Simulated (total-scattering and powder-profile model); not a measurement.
# Peak widths in the powder pattern of AgO: size and strain

AgO in the monoclinic space group P2₁/c, a = 5.852 Å, b = 3.467 Å, c = 5.484 Å and β = 107.7°. The lines were simulated for Cu Kα₁ radiation with everything equal but the crystallites: large ones, ones of 50 nm and 8 nm, and ones with a microstrain of 0.2 %. The left panel shows the shape that the simulation gives one line, without its neighbours; the right one shows the widths of all lines.

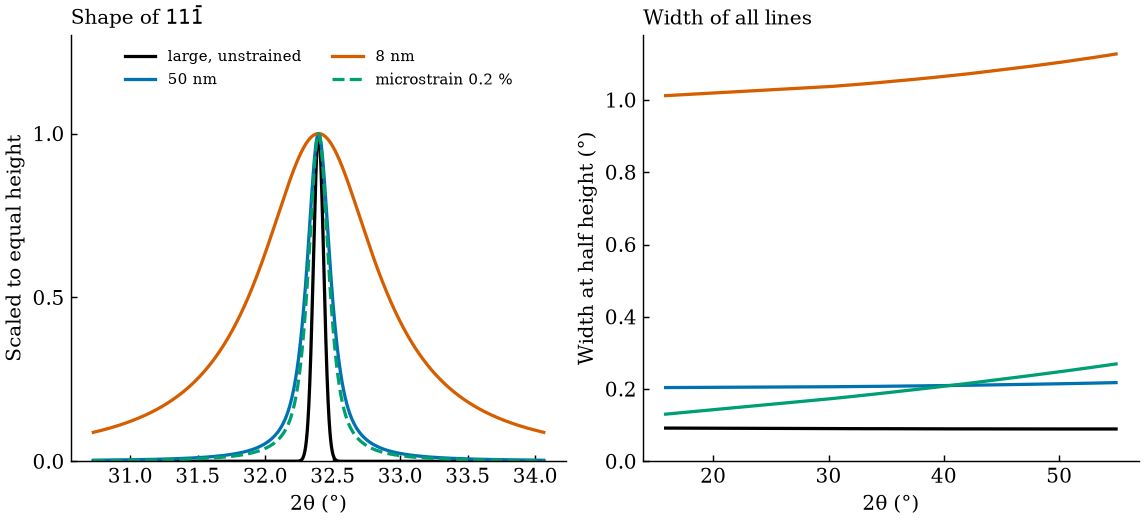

(111̄) at 32.4° is 0.090° wide for large, unstrained crystallites, which is the instrument's share, and 1.043° for crystallites of 8 nm. Scherrer's formula D = 0.9λ/(β cos θ), with the difference of 0.952° as β, gives 8.7 nm against the 8 nm put in; the two widths don't simply add, since the instrument's part is Gaussian and that of the size Lorentzian. Microstrain, a spread of the lattice constants, broadens lines by 4ε tan θ and so acts most at high angles (0.131° to 0.270° wide over this range at 0.2 %), while the size broadens them by 1/cos θ, nearly evenly at low angles. That difference tells the two apart.

Measured cost of a run of the study that this comes from (pymatgen, X-ray powder pattern, AgO): 1 s on 1 thread of Intel Xeon 6975P-C (Granite Rapids), shared host.
